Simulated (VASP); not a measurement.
# Majority and minority states of FePSe₃

FePSe₃, trigonal, space group R3̄ (No. 148), with a = 6.267 Å and c = 20.468 Å. Calculated in VASP with the r²SCAN functional (6 × 6 × 6 k-points). Moments: Fe 3.5 μB, all in one direction; whether another order lies lower isn't shown here. Projections count the spheres around the atoms.

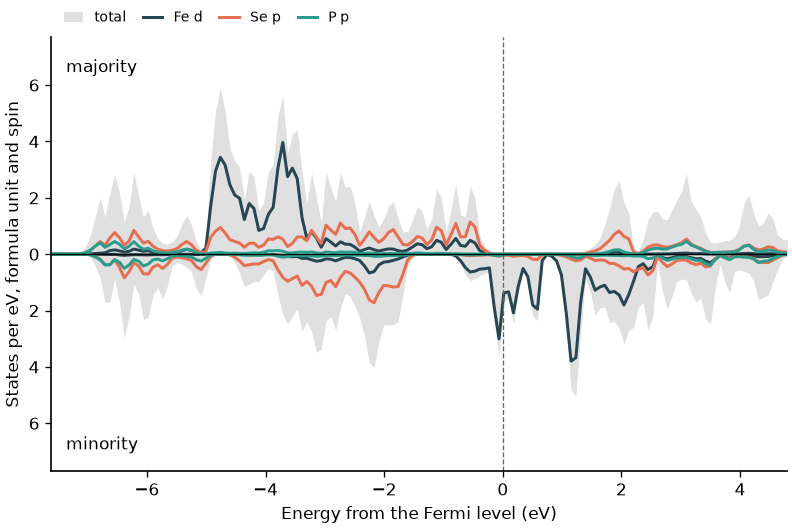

Filled majority states outnumber filled minority ones by 4.00 per formula unit: that is the net spin moment in μB. Only minority states cross the Fermi level; the other spin has a gap of about 1.6 eV there, so the calculation gives a half-metal. Averaged over filled and empty states, the Fe d states of the two spins are centred at −3.7 and 0.7 eV, an exchange splitting of 4.4 eV. Another magnetic order would change the states at the Fermi level.

The run (VASP, SCF and DOS, r2SCAN, spin-polarised, FePSe3, 10 atoms, k-mesh 6×6×6, cutoff 400 eV) took 8.1 min on 8 MPI ranks of Intel Xeon 6975P-C (Granite Rapids), shared host.
